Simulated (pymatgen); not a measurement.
# X-ray and neutron powder patterns of MgH₂

MgH₂ in the orthorhombic space group Pbcn; a = 4.479 Å, b = 5.393 Å and c = 4.896 Å (computed by DFT). Both patterns were computed from this one structure by kinematic theory, for Mo Kα radiation (0.7107 Å) and neutrons of 2.0775 Å (nuclear scattering alone). The axis Q = 4π sin θ/λ doesn’t depend on the wavelength, so lines of the same planes stand at the same place.

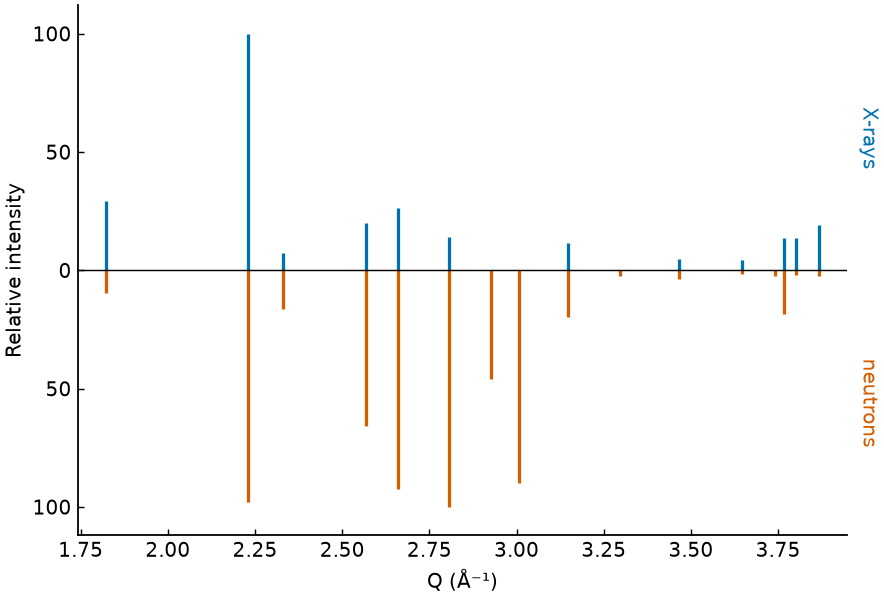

In the range that both cover, (111) (d = 2.818 Å) is the strongest line with X-rays and (200) (d = 2.240 Å) with neutrons. (200) goes from 14 % with X-rays to 100 % with neutrons. X-rays scatter from electrons, so Mg with 12 of them outweighs H with 1, and the atoms' scattering falls off towards high Q. Neutrons scatter from nuclei, without such a fall-off, and with scattering lengths that have nothing to do with the number of electrons: 5.4 fm for Mg and −3.7 fm for H. The negative sign of H means a phase opposite to that of the other nuclei. The X-ray pattern was computed with B factors of 0.9 to 1.5 Å², the neutron pattern with B factors of 0.4 to 0.5 Å². Both patterns are scaled to their strongest line in the range shown; lines under about 0.5 % are missing. The run says nothing on whether this crystal structure is the stable one.

What the underlying runs cost (pymatgen, MgH2), all on 1 thread of Arm Neoverse V1, shared host:

| run | wall time |
| --- | --- |
| X-ray powder pattern | 1.4 s |
| neutron powder pattern | 1.4 s |
